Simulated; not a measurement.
# KF: infrared lines

KF in the cubic space group Pm3̄m, a = 3.081 Å. Zone-centre modes computed with LDA by linear response on a 4 × 4 × 4 mesh of wavevectors (a plane-wave cutoff of 420 eV and 8 × 8 × 8 k-points). Each line is drawn with a width of 8 cm⁻¹, chosen for the plot; the lines are those of transverse modes, and the longitudinal ones of polar modes lie higher.

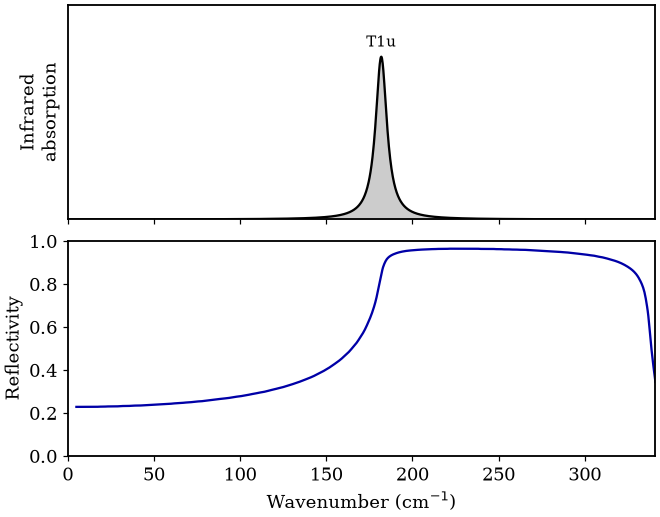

With two atoms in the primitive cell there are 3 optical modes. The two transverse ones lie at 181.9 cm⁻¹; the longitudinal one is lifted by its electric field. The vibrations raise the dielectric constant from 2.31 (electrons alone) to 7.97. By the Lyddane–Sachs–Teller relation the longitudinal partner of the single infrared mode then lies at 338 cm⁻¹. More than 80 % of the light is reflected from about 180 to 335 cm⁻¹: the reststrahlen band. The reflectivity treats each mode as an oscillator whose damping is assumed to be 2 % of its frequency.

KF normally takes another structure (Fm3̄m).

Measured cost: 78 s on 2 threads of Arm Neoverse V2, shared host (DFPT phonons, LDA, KF, 2 atoms, k-mesh 8×8×8, cutoff 420 eV, q-mesh 4×4×4).
